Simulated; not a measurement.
# Magnetic order in a calculation of Gd₂SbO₂

Gd₂SbO₂ (space group I4/mmm, No. 139). Collinear spins, PBEsol+U. Red arrows stand for moments up, blue ones for moments down; the arrows' direction in space is only a way to draw them. Other atoms are drawn small. Thin lines mark a cell that repeats in the calculation.

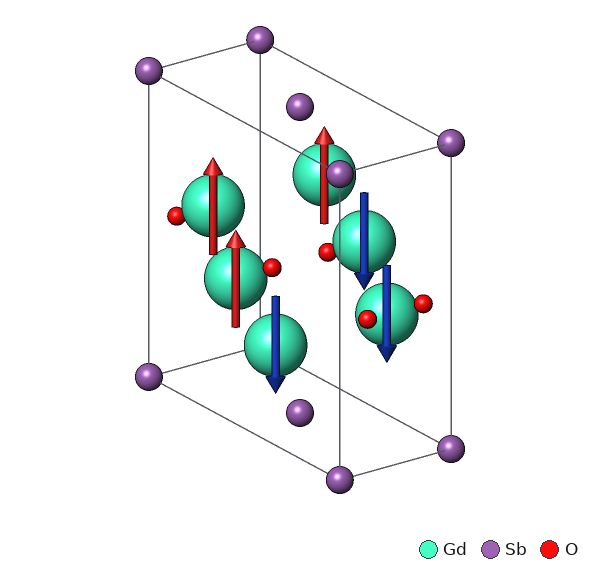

The Gd atoms carry 6.83 μB each, as the program attributes them to the atoms. Counted once each, as many moments point up as down, so the order is antiferromagnetic; the picture shows some atoms more than once. Seen from any one Gd atom, of the 4 Gd at 3.57 Å, 2 are parallel and 2 antiparallel; all four Gd at 3.85 Å are antiparallel; the one Gd at 4.36 Å is antiparallel. Whether this order is the lowest in energy takes runs of other orders to tell.

Run time: 2.5 min on 2 threads of Arm Neoverse V2, shared host (SCF, PBEsol+U, spin-polarised, Gd2SbO2, 10 atoms, k-mesh 4×8×4, cutoff 420 eV).
